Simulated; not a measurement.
# SnO2 (P4_2/mnm): V_O, q = 0

One charge state (0) of a vacancy in SnO2 (P4_2/mnm), run in a cell of 36 host atoms with 1 O taken out.

Calculated with an electronic-structure code; plane-wave PAW DFT, r2SCAN; relaxation and single points of a defect supercell.

### Step 1. The structure

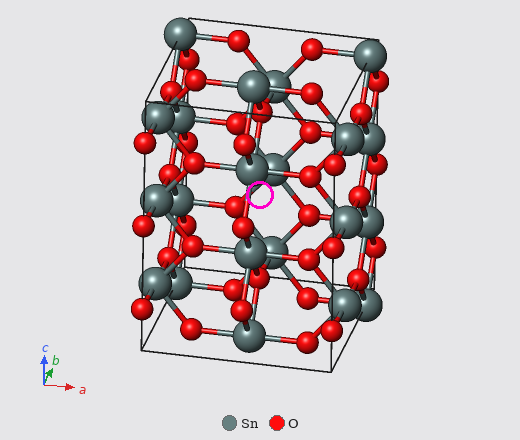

Start, viewed slightly off an axis; tin teal, oxygen red. A ring marks the centre wherever it is empty. Some periodic images of atoms are drawn too.

The cell holds 35 atoms: 12 Sn and 23 O. Its edges and angles: a = 6.728 Å, b = 6.728 Å, c = 9.602 Å, α = 90.0°, β = 90.0°, γ = 90.0°. It derives from SnO2 (space group P4_2/mnm). Nearest the centre at fractional (0.500, 0.694, 0.500): Sn14 at 2.06 Å, Sn27 at 2.07 Å, Sn16 at 2.07 Å, O18 at 2.61 Å, O33 at 2.92 Å, O22 at 2.92 Å, O21 at 2.92 Å, O34 at 2.92 Å.

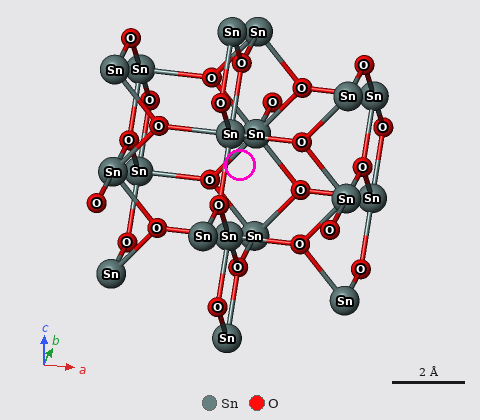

The atoms within 5 Å of the centre. A ring marks the centre wherever it is empty.

As a file:

```xyz
35
Lattice="4.7578 4.7578 0.0000 -4.7578 4.7578 0.0000 0.0000 0.0000 9.6020" Properties=species:S:1:pos:R:3 pbc="T T T"
Sn   -2.3789    2.3789    1.6003
Sn    2.3789    2.3789    1.6003
Sn    0.0000    0.0000    0.0000
Sn    0.0000    4.7578    0.0000
O    -3.8345    3.8345    1.6003
O     0.9233    3.8345    1.6003
O    -0.9233    0.9233    1.6003
O    -0.9233    5.6810    1.6003
O     1.4556    1.4556    0.0000
O     1.4556    6.2134    0.0000
O    -1.4556    3.3022    0.0000
O     3.3022    3.3022    0.0000
Sn   -2.3789    2.3789    4.8010
Sn    2.3789    2.3789    4.8010
Sn    0.0000    0.0000    3.2007
Sn    0.0000    4.7578    3.2007
O    -3.8345    3.8345    4.8010
O     0.9233    3.8345    4.8010
O    -0.9233    0.9233    4.8010
O     1.4556    1.4556    3.2007
O     1.4556    6.2134    3.2007
O    -1.4556    3.3022    3.2007
O     3.3022    3.3022    3.2007
Sn   -2.3789    2.3789    8.0017
Sn    2.3789    2.3789    8.0017
Sn    0.0000    0.0000    6.4014
Sn    0.0000    4.7578    6.4014
O    -3.8345    3.8345    8.0017
O     0.9233    3.8345    8.0017
O    -0.9233    0.9233    8.0017
O    -0.9233    5.6810    8.0017
O     1.4556    1.4556    6.4014
O     1.4556    6.2134    6.4014
O    -1.4556    3.3022    6.4014
O     3.3022    3.3022    6.4014
```

Known beforehand: the electronic dielectric constant, (4.60, 4.60, 4.91), and the static one, (13.48, 13.48, 10.42), from a response run on this crystal (DFPT, PBEsol) at that run's own cell.

The cell's shortest repeat is 6.7 Å.

### Step 2. Geometry, r2SCAN

Each atom starts 0.05 Å or so off its site in a random direction: a symmetric start keeps its symmetry, and would miss off-centre moves and Jahn–Teller distortions. Forces are taken at one point at (¼, ¼, ¼).

q0.relax/input.yaml reads:

```yaml
crystal:
  lattice:
    - [4.75775154, 4.75775154, 0.0]
    - [-4.75775154, 4.75775154, 0.0]
    - [0.0, 0.0, 3.20068146]
  atoms:
    - { symbol: Sn, position: [0.0, 0.5, 0.5] }
    - { symbol: Sn, position: [0.5, 0.0, 0.5] }
    - { symbol: Sn, position: [0.0, 0.0, 0.0] }
    - { symbol: Sn, position: [0.5, 0.5, 0.0] }
    - { symbol: O, position: [0.0, 0.80594277, 0.5] }
    - { symbol: O, position: [0.5, 0.30594277, 0.5] }
    - { symbol: O, position: [0.0, 0.19405723, 0.5] }
    - { symbol: O, position: [0.5, 0.69405723, 0.5] }
    - { symbol: O, position: [0.30594277, 0.0, 0.0] }
    - { symbol: O, position: [0.80594277, 0.5, 0.0] }
    - { symbol: O, position: [0.19405723, 0.5, 0.0] }
    - { symbol: O, position: [0.69405723, 0.0, 0.0] }
  supercell: [1, 1, 3]
  defects: [{ vacancy: 19 }]
basis:
  ecutwfc: 500
  xc_grid: 2
hamiltonian:
  xc: r2scan
  pseudopotentials: { kind: paw, paw: { folder: soft_1 } }
kpoints:
  mp_grid: { grid: [1, 1, 1], shift: [0.25, 0.25, 0.25] }
scf:
  occupations: { method: fixed }
  max_iter: 100
output:
  forces: true
  charged_corrections: { epsilon: [4.6, 4.6, 4.91], static_epsilon: [13.48, 13.48, 10.42] }
relax:
  f_tol: 0.02
  max_steps: 80
  random_displacement: { amplitude: 0.05, seed: 939 }
checkpoint:
  write: "../q0.relax.run"
  compress: false
  write_wavefunctions: true
  write_every: 100000
```

On the command line:

```sh
> dft run input.yaml --threads 4 --pin off --max-ram 7536MiB --backend cpu --events-out ev --progress --plain --runs-dir out
```

Numbers of over 12 decimals in the logs are rounded to 6 here.

Output:

```text
[... repeated set-up lines and file paths are left out, and long positions are rounded to six places ...]
Engine: dft, aarch64-unknown-linux-gnu
Pseudopotentials: kind: paw
Pseudopotential: Sn, paw, valence charge 14, recommended cutoff 500 eV (meta_gga), soft_1/Sn.paw
Pseudopotential: O, paw, valence charge 6, recommended cutoff 500 eV (meta_gga), soft_1/O.paw
Functional definition: r2SCAN
  parameter k0 = 0.174
  parameter k1 = 0.065
  parameter a1 = 4.9479
  exchange = r2scan_x(k0 = k0, k1 = k1, a1 = a1)
  correlation = r2scan_c
Crystal: 35 atoms, lattice volume = 434.708 Å³
Basis set: ecut = 500 eV, 11099 PW (Γ), exchange–correlation on 100×100×144 points (8 copies of the dense FFT grid, shifted against one another)
Bands: 188, of which v1, the nominal top of the filled ones, is band 153 counted from 1 (152 counted from 0)
Symmetry: 1 space group operations
k-points: 1
Non-local potential: Sn, projectors of the file, l = 0: 2, l = 1: 2, l = 2: 2, l = 3: 1
Non-local potential: O, projectors of the file, l = 0: 2, l = 1: 2, l = 2: 1
PAW form: soft (Blöchl's): semilocal exchange-correlation on the pseudo side does not see the compensation charge
PAW frozen core: Sn, regenerated for the run's functional (the file was generated under x = pbe(κ = 0.804, μ = 0.219515), c = pbe(β = 0.066725))
PAW frozen core: O, regenerated for the run's functional (the file was generated under x = pbe(κ = 0.804, μ = 0.219515), c = pbe(β = 0.066725))
PAW one-centre angular grid: Sn, 590 points (default); XC on 160 Gauss nodes
PAW one-centre angular grid: O, 302 points (default); XC on 160 Gauss nodes
Initial density: superposition of atomic densities (chi_scale 0.1, normalization cell, long waves kept (reshape's long-wave potential 0.32 eV rms))
Initial wavefunctions: pseudopotential atomic-orbital guess
Functional: x = r2scan, c = r2scan; τ floored in thin density (d = 2e-4 eV/Å³)
SCF iter   1: F=—  HF=-85545.262571 eV  |F-HF|=—  |Δ(HF+E_count)|=         —  Δρ=7.97e-2  dr2=2.23e1  dr2_τ=2.87e0  ethr=3.10e-3  ⟨swp⟩=4.0  Hψ=598  notcnv=0  defer=33
preconditioner: auto → Resta (q_TF=auto, 2.573 Å⁻¹)  ε∞=3.2  [insulator: Δε(μ)=2.104 eV  Ē_g=20.908 eV  n_scr=122 (ndim 8)  ℏωp=31.2 eV  f_vac=0.000  ε∞_Penn≈3.2]
SCF iter   2: F=—  HF=-85543.311790 eV  |F-HF|=—  |Δ(HF+E_count)|=    1.95e0  Δρ=3.95e-2  dr2=3.78e0  dr2_τ=3.59e-1  ethr=3.10e-3  ⟨swp⟩=2.0  Hψ=302  notcnv=0  defer=30
SCF iter   3: F=—  HF=-85544.039800 eV  |F-HF|=—  |Δ(HF+E_count)|=   7.28e-1  Δρ=1.28e-2  dr2=5.85e-1  dr2_τ=4.52e-2  ethr=1.23e-3  ⟨swp⟩=3.0  Hψ=317  notcnv=0  defer=33
SCF iter   4: F=—  HF=-85544.089957 eV  |F-HF|=—  |Δ(HF+E_count)|=   5.02e-2  Δρ=2.74e-3  dr2=1.82e-2  dr2_τ=2.61e-3  ethr=1.91e-4  ⟨swp⟩=3.0  Hψ=359  notcnv=0  defer=33
SCF iter   5: F=—  HF=-85544.097790 eV  |F-HF|=—  |Δ(HF+E_count)|=   7.83e-3  Δρ=8.65e-4  dr2=2.27e-3  dr2_τ=2.75e-4  ethr=5.93e-6  ⟨swp⟩=2.0  Hψ=234  notcnv=0  defer=33
SCF iter   6: F=—  HF=-85544.097718 eV  |F-HF|=—  |Δ(HF+E_count)|=   7.18e-5  Δρ=4.49e-4  dr2=6.84e-4  dr2_τ=7.89e-5  ethr=7.43e-7  ⟨swp⟩=2.0  Hψ=257  notcnv=0  defer=33
SCF iter   7: F=—  HF=-85544.097682 eV  |F-HF|=—  |Δ(HF+E_count)|=   3.55e-5  Δρ=8.82e-5  dr2=2.81e-5  dr2_τ=1.45e-6  ethr=2.23e-7  ⟨swp⟩=2.0  Hψ=223  notcnv=0  defer=33
SCF iter   8: F=-85544.097685 eV  HF=-85544.097688 eV  |F-HF|=2.58e-6  |Δ(HF+E_count)|=   5.64e-6  Δρ=3.49e-5  dr2=4.22e-6  dr2_τ=4.54e-7  ethr=3.27e-9  ⟨swp⟩=5.0  Hψ=631  notcnv=0
SCF 1 converged in 8 iterations: F = -85544.097685 eV  dr2 = 4.22e-6
  greatest PAW one-centre occupation: 0.995 electrons in one spin orbital (limit 2), on the Sn atom at site 12 (counted from 0), in its partial waves of l = 2
relax step   1: F+E_penalty+E_count = -85544.09768525 eV  Δ(F+E_penalty+E_count) = +0.000e0 eV  max|allowed force component| = 1.612e0 eV/Å  Δτ_max = 0.0000 Å  (8 SCF iters, dr2 threshold 1.00e-5 eV, accepted)
[... the SCF cycles and remarks between the steps are left out from here to the last step ...]
relax step   2: F+E_penalty+E_count = -85544.70886622 eV  Δ(F+E_penalty+E_count) = -6.112e-1 eV  max|allowed force component| = 5.574e-1 eV/Å  Δτ_max = 0.1182 Å  (6 SCF iters, dr2 threshold 1.00e-4 eV, accepted)
relax step   3: F+E_penalty+E_count = -85544.79488655 eV  Δ(F+E_penalty+E_count) = -8.602e-2 eV  max|allowed force component| = 9.543e-2 eV/Å  Δτ_max = 0.0877 Å  (6 SCF iters, dr2 threshold 1.94e-5 eV, accepted)
relax step   4: F+E_penalty+E_count = -85544.80635432 eV  Δ(F+E_penalty+E_count) = -1.147e-2 eV  max|allowed force component| = 7.757e-2 eV/Å  Δτ_max = 0.0633 Å  (8 SCF iters, dr2 threshold 5.69e-7 eV, accepted)
SCF iter   1: F=—  HF=-85544.803842 eV  |F-HF|=—  |Δ(HF+E_count)|=         —  Δρ=1.79e-3  dr2=6.40e-3  dr2_τ=6.16e-2  ethr=1.17e-5  ⟨swp⟩=6.0  Hψ=427  notcnv=0  defer=33
SCF iter   2: F=—  HF=-85544.809214 eV  |F-HF|=—  |Δ(HF+E_count)|=   5.37e-3  Δρ=8.32e-4  dr2=1.35e-3  dr2_τ=9.97e-5  ethr=2.09e-6  ⟨swp⟩=3.0  Hψ=361  notcnv=0  defer=33
SCF iter   3: F=—  HF=-85544.809533 eV  |F-HF|=—  |Δ(HF+E_count)|=   3.19e-4  Δρ=2.69e-4  dr2=2.02e-4  dr2_τ=2.59e-5  ethr=4.42e-7  ⟨swp⟩=2.0  Hψ=315  notcnv=0  defer=33
SCF iter   4: F=—  HF=-85544.809635 eV  |F-HF|=—  |Δ(HF+E_count)|=   1.02e-4  Δρ=1.35e-4  dr2=6.30e-5  dr2_τ=7.84e-6  ethr=6.60e-8  ⟨swp⟩=2.0  Hψ=289  notcnv=0  defer=26
SCF iter   5: F=—  HF=-85544.809160 eV  |F-HF|=—  |Δ(HF+E_count)|=   4.75e-4  Δρ=2.81e-5  dr2=3.41e-6  dr2_τ=2.91e-7  ethr=2.06e-8  ⟨swp⟩=2.0  Hψ=250  notcnv=0  defer=26
SCF iter   6: F=—  HF=-85544.809161 eV  |F-HF|=—  |Δ(HF+E_count)|=   7.19e-7  Δρ=9.67e-6  dr2=2.84e-7  dr2_τ=3.02e-8  ethr=1.12e-9  ⟨swp⟩=2.0  Hψ=315  notcnv=0  defer=26
SCF iter   7: F=—  HF=-85544.809161 eV  |F-HF|=—  |Δ(HF+E_count)|=   2.35e-7  Δρ=6.92e-6  dr2=1.56e-7  dr2_τ=1.66e-8  ethr=3.27e-11  ⟨swp⟩=5.0  Hψ=686  notcnv=0
SCF iter   8: F=-85544.809161 eV  HF=-85544.809161 eV  |F-HF|=3.68e-9  |Δ(HF+E_count)|=   9.58e-9  Δρ=2.00e-6  dr2=1.43e-8  dr2_τ=1.23e-9  ethr=3.27e-11  ⟨swp⟩=5.0  Hψ=579  notcnv=0
SCF 5 converged in 8 iterations: F = -85544.809161 eV  dr2 = 1.43e-8
relax step   5: F+E_penalty+E_count = -85544.80916127 eV  Δ(F+E_penalty+E_count) = -2.807e-3 eV  max|allowed force component| = 1.770e-2 eV/Å  Δτ_max = 0.0193 Å  (8 SCF iters, accepted)
NSCF: frozen V_eff on 1 k-points
the band table was solved once a step of the walk had ended and its energy, with any forces and stress, was formed, with the checks that follow a solve (883 applications of the Hamiltonian). They found nothing against the state; [...]
iter 1 solved again at ethr=4.68e-12 eV; its pass at ethr=3.10e-3 eV (dr2=1.43e-8 eV) is discarded
SCF iter   1: F=—  HF=-85544.809161 eV  |F-HF|=—  |Δ(HF+E_count)|=         —  Δρ=2.00e-6  dr2=1.43e-8  dr2_τ=1.23e-9  ethr=4.68e-12  ⟨swp⟩=1.0  Hψ=525  notcnv=0
SCF iter   2: F=-85544.809161 eV  HF=-85544.809161 eV  |F-HF|=5.38e-10  |Δ(HF+E_count)|=  7.13e-10  Δρ=8.86e-7  dr2=2.77e-9  dr2_τ=2.64e-10  ethr=4.66e-12  ⟨swp⟩=4.0  Hψ=480  notcnv=0
SCF 6 converged in 2 iterations: F = -85544.809161 eV  dr2 = 2.77e-9
NSCF: frozen V_eff on 1 k-points
the band table was solved once a step of the walk had ended and its energy, with any forces and stress, was formed, with the checks that follow a solve (651 applications of the Hamiltonian). They found nothing against the state; [...]
SCF converged after 2 iterations
Free energy (F): -85544.809161 eV
Harris-Foulkes:  -85544.809161 eV  (|F-HF|=5.38e-10)
Internal energy: -85544.809161 eV  (E = F + TS)
E sigma→0 (E₀):  -85544.809161 eV
Fermi energy:    9.937788 eV
--- Per-component energies (eV) ---
  E_band       = -1016.507382
  E_kinetic    = 5952.858643
  E_local      = -19193.622385  (includes V_loc(G=0)·N_el)
  E_nonlocal   = 2934.655200
  E_hartree    = 8777.558332
  E_xc         = -3005.566800
  E_vxc        = -3352.245769  (∫ρ·V_xc dr)
  E_paw        = -56591.796568  (= ΣΔE_a)
  E_vpaw       = -5123.674183  (= ΣTr[D̂ρ^β])
  E_aug_tail   = 0.007136  (compensation charges beyond the density's cutoff)
  E_vtau       = 210.397178  (kinetic-family band-sum trace: ∫τ·v_τ [+ j·A + Jᵃ·Aᵃ] dr)
  E_ewald      = -24426.991927
  E_core_change = 8.089208  (= ΣΔE_core)
  E_smearing   = -0.000000  (= −TS)
  E_closure    = -0.000000  (closes the sum)
  Σ components = -85544.809161   (vs F -85544.809161, Δ=0.00e0)
--- Forces (eV/Å), atoms counted from 1 ---
  atom   1  Sn     0.00122858    -0.00151804     0.01153044
  atom   2  Sn     0.00511039     0.00097231     0.00987257
  atom   3  Sn    -0.00345749    -0.00107351     0.00659337
  atom   4  Sn     0.00424523     0.00480063     0.00052877
  atom   5  O      0.00194737     0.00138372     0.00085757
  atom   6  O     -0.00032383     0.00446779    -0.00143411
  atom   7  O      0.00228750     0.00049138    -0.00052117
  atom   8  O     -0.00804776     0.00093764    -0.01091978
  atom   9  O     -0.00114844    -0.00405741    -0.00492716
  atom  10  O     -0.00194309     0.00528168    -0.00221629
  atom  11  O      0.00170901    -0.00188721    -0.00086607
  atom  12  O     -0.00237389     0.00224192    -0.00409916
  atom  13  Sn     0.00394010     0.00579943    -0.00986557
  atom  14  Sn     0.01479865    -0.00379297    -0.00179095
  atom  15  Sn    -0.00237446    -0.00192277    -0.00333540
  atom  16  Sn    -0.01152234     0.01443675     0.00665414
  atom  17  O      0.00695486     0.01005302     0.00303832
  atom  18  O      0.00445999    -0.01543821     0.00786807
  atom  19  O     -0.00003549    -0.00184910     0.00236341
  atom  20  O     -0.00657103    -0.00782083     0.00079673
  atom  21  O      0.01298792     0.00652090    -0.00853454
  atom  22  O     -0.00624015    -0.01630685    -0.01375099
  atom  23  O     -0.00130185     0.00512184    -0.01769807
  atom  24  Sn     0.00004994    -0.00219188    -0.00287690
  atom  25  Sn     0.00229297     0.00340311    -0.00017009
  atom  26  Sn    -0.00240679    -0.00267382     0.00038726
  atom  27  Sn    -0.00185430     0.00804584    -0.00810014
  atom  28  O      0.00313524     0.00117464    -0.00461958
  atom  29  O      0.00294415     0.00139210     0.00200157
  atom  30  O     -0.00189539    -0.00036516    -0.00287013
  atom  31  O     -0.00540495    -0.00687247     0.00455864
  atom  32  O     -0.00412874    -0.01139030     0.00092640
  atom  33  O      0.00910205     0.00217803     0.01001841
  atom  34  O     -0.00582656    -0.00616755     0.01323771
  atom  35  O     -0.00752905     0.01279018     0.01720667
  max |Σ_I F_I| component: 6.16e-3 eV/Å
--- Band table (eV) ---
  k-point 0: bands = ["-12.8011", "-12.7930", "-12.7658", "-12.7547", [... 180 left out ...] "20.2336", "20.3561", "20.4066", "20.5249"]
--- Relaxed structure (5 steps of the walk, 5 accepted, 0 SCFs on fresh bases) ---
  F+E_penalty+E_count = -85544.80916127 eV   max|allowed force component| = 1.770e-2 eV/Å
  atoms:
    - { symbol: Sn, position: [0.000213, 0.500219, 0.166261] }
    - { symbol: Sn, position: [0.500957, 0.001816, 0.166256] }
    - { symbol: Sn, position: [0.000948, 0.001965, -0.000131] }
    - { symbol: Sn, position: [0.500487, 0.498338, -0.000158] }
    - { symbol: O, position: [0.001843, 0.805837, 0.165225] }
    - { symbol: O, position: [0.502170, 0.308441, 0.170487] }
    - { symbol: O, position: [-0.000273, 0.193999, 0.168174] }
    - { symbol: O, position: [0.499503, 0.695632, 0.165269] }
    - { symbol: O, position: [0.306684, 0.006761, 1.528552712086009e-5] }
    - { symbol: O, position: [0.806478, 0.498887, -0.000259] }
    - { symbol: O, position: [0.194528, 0.496394, 6.891704100348064e-5] }
    - { symbol: O, position: [0.695178, 0.003917, -0.000119] }
    - { symbol: Sn, position: [0.000532, 0.497723, 0.499953] }
    - { symbol: Sn, position: [0.500742, -0.008106, 0.499947] }
    - { symbol: Sn, position: [0.000757, -0.002412, 0.333211] }
    - { symbol: Sn, position: [0.500219, 0.506054, 0.337452] }
    - { symbol: O, position: [0.002395, 0.804484, 0.499892] }
    - { symbol: O, position: [0.502810, 0.298577, 0.499912] }
    - { symbol: O, position: [-0.000255, 0.192097, 0.499872] }
    - { symbol: O, position: [0.306281, -0.007496, 0.333166] }
    - { symbol: O, position: [0.806942, 0.504081, 0.334374] }
    - { symbol: O, position: [0.193632, 0.501092, 0.334011] }
    - { symbol: O, position: [0.695237, -0.009203, 0.333185] }
    - { symbol: Sn, position: [0.000899, 0.500367, 0.833510] }
    - { symbol: Sn, position: [0.500691, 0.002349, 0.833558] }
    - { symbol: Sn, position: [0.000637, -0.002205, 0.666652] }
    - { symbol: Sn, position: [0.500758, 0.507204, 0.662193] }
    - { symbol: O, position: [0.001926, 0.806011, 0.834523] }
    - { symbol: O, position: [0.501796, 0.308858, 0.829185] }
    - { symbol: O, position: [0.000967, 0.194291, 0.831781] }
    - { symbol: O, position: [0.499066, 0.695981, 0.835026] }
    - { symbol: O, position: [0.306197, -0.007010, 0.666455] }
    - { symbol: O, position: [0.807351, 0.503644, 0.665646] }
    - { symbol: O, position: [0.194111, 0.501717, 0.665576] }
    - { symbol: O, position: [0.695277, -0.007957, 0.666896] }
```

Wall time 31 s (4 threads of Arm Neoverse V2, shared host); peak memory 0.98 GiB.

Step by step:

| step | energy less that of the first step (eV) | largest force component (eV/Å) |
| --- | --- | --- |
| 1 | 0.0000 | 1.6119 |
| 2 | -0.6112 | 0.5574 |
| 3 | -0.6972 | 0.0954 |
| 4 | -0.7087 | 0.0776 |
| 5 | -0.7115 | 0.0177 |

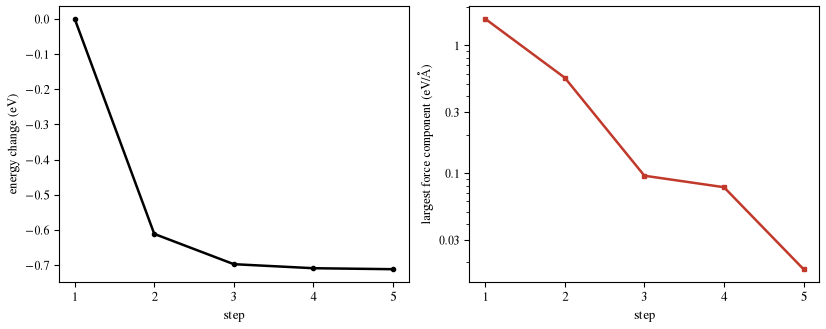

Energy and largest force along the relaxation.

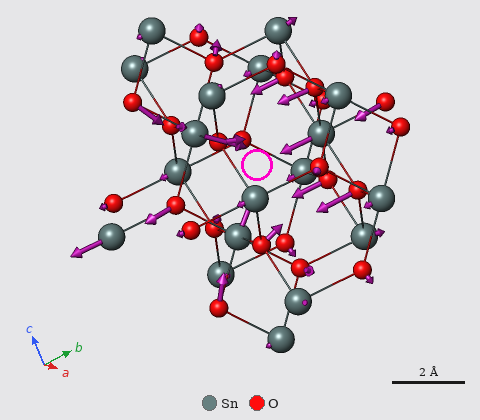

Displacements in the relaxation from the typed sites near the centre, exaggerated, the mean shift taken out; the longest in the cell stands for 0.07 Å. A ring marks the centre wherever it is empty.

The atoms that moved most (Å, from the sites as typed, ahead of the random displacement, the mean shift of all atoms taken out):

| atom | dx | dy | dz | length |
| --- | --- | --- | --- | --- |
| Sn27 | -0.036 | 0.036 | -0.042 | 0.066 |
| O23 | 0.044 | -0.040 | -0.001 | 0.059 |
| Sn16 | -0.033 | 0.028 | 0.040 | 0.059 |
| Sn14 | 0.036 | -0.037 | 0.000 | 0.052 |
| O35 | 0.038 | -0.034 | 0.003 | 0.051 |
| O18 | 0.043 | -0.024 | 0.000 | 0.049 |
| O9 | -0.034 | 0.034 | 0.001 | 0.048 |
| O20 | 0.032 | -0.036 | -0.001 | 0.048 |

The relaxed structure:

```xyz
35
Lattice="4.7578 4.7578 0.0000 -4.7578 4.7578 0.0000 0.0000 0.0000 9.6020" Properties=species:S:1:pos:R:3 pbc="T T T"
Sn   -2.3789    2.3809    1.5964
Sn    2.3748    2.3921    1.5964
Sn   -0.0048    0.0139   -0.0013
Sn    0.0102    4.7522   -0.0015
O    -3.8252    3.8427    1.5865
O     0.9217    3.8567    1.6370
O    -0.9243    0.9217    1.6148
O    -0.9331    5.6862    1.5869
O     1.4270    1.4913    0.0001
O     1.4634    6.2106   -0.0025
O    -1.4362    3.2872    0.0007
O     3.2888    3.3261   -0.0011
Sn   -2.3655    2.3706    4.8006
Sn    2.4210    2.3438    4.8005
Sn    0.0151   -0.0079    3.1995
Sn   -0.0278    4.7876    3.2402
O    -3.8161    3.8389    4.8000
O     0.9717    3.8128    4.8002
O    -0.9152    0.9127    4.7998
O     1.4929    1.4215    3.1991
O     1.4409    6.2375    3.2107
O    -1.4628    3.3053    3.2072
O     3.3515    3.2640    3.1993
Sn   -2.3763    2.3849    8.0034
Sn    2.3710    2.3933    8.0039
Sn    0.0135   -0.0075    6.4012
Sn   -0.0307    4.7956    6.3584
O    -3.8256    3.8440    8.0131
O     0.9180    3.8569    7.9619
O    -0.9198    0.9290    7.9868
O    -0.9369    5.6857    8.0180
O     1.4902    1.4235    6.3993
O     1.4450    6.2374    6.3916
O    -1.4635    3.3106    6.3909
O     3.3458    3.2701    6.4036
```

The largest force component ends at 0.0177 eV/Å, within the tolerance of 0.02 eV/Å. The energy fell by 0.71 eV, counted from the randomly displaced start.

The atoms nearest to the centre after the run:

| atom | distance (Å) |
| --- | --- |
| Sn27 | 2.002 |
| Sn14 | 2.004 |
| Sn16 | 2.009 |
| O18 | 2.661 |
| O23 | 2.877 |
| O20 | 2.881 |
| O32 | 2.881 |
| O35 | 2.883 |
| O21 | 2.903 |
| O34 | 2.905 |
| O33 | 2.907 |
| O22 | 2.911 |

[end of part 1 of 2]

[Logs are printed without paths, hosts, clocks, repeated set-up lines and the standing remarks that a program may print on its own settings, such as how far it seeks lower states.]

[Hosts, paths, dates, database ids (printed as entryN), source tags and the programs' standing remarks are cut or masked in the printed files.]

[A defect's name tells the site on which it was built; relaxed atoms can leave that site.]

[For some hosts the program warned that the k-mesh of the response run may be too coarse for force constants and the static dielectric constant; such warnings are not shown here.]
